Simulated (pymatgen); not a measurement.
# Diffraction lines of Sr₂CuP₂O₈

Sr₂CuP₂O₈ is monoclinic, space group C2/m (No. 12). This is a computed pattern, not a measured one: kinematic X-ray intensities for Cu Kα radiation (1.5418 Å) from 0° to 45°, with the atoms at rest and neutral spherical atoms. Lines under 0.5 % of the strongest are left out.

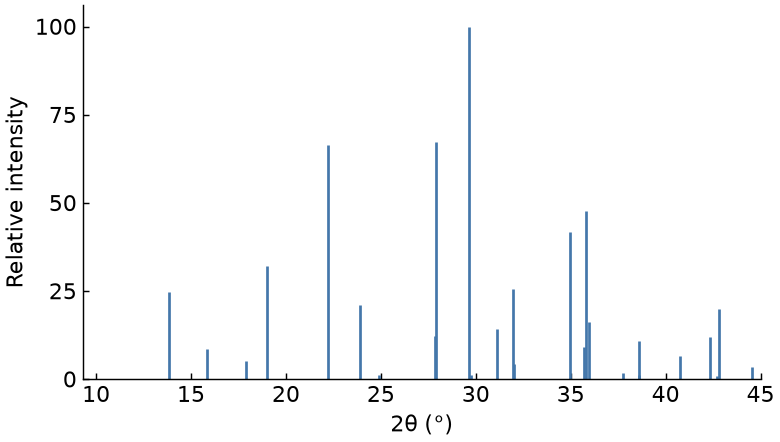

**Where would the line at 22.21° stand with Mo Kα radiation (0.71073 Å)?** The spacing stays at 4.002 Å, so sin θ = 0.71073 / (2 × 4.002) = 0.0888 and 2θ = 10.2°.

**Which spacing of lattice planes gives the strongest line?** d = λ / (2 sin θ) = 1.5418 / (2 × sin 14.810°) = 3.016 Å; the planes are (310).

Measured cost: 1.2 s on 1 thread of Arm Neoverse V2, shared host (pymatgen, X-ray powder pattern, Sr2CuP2O8).
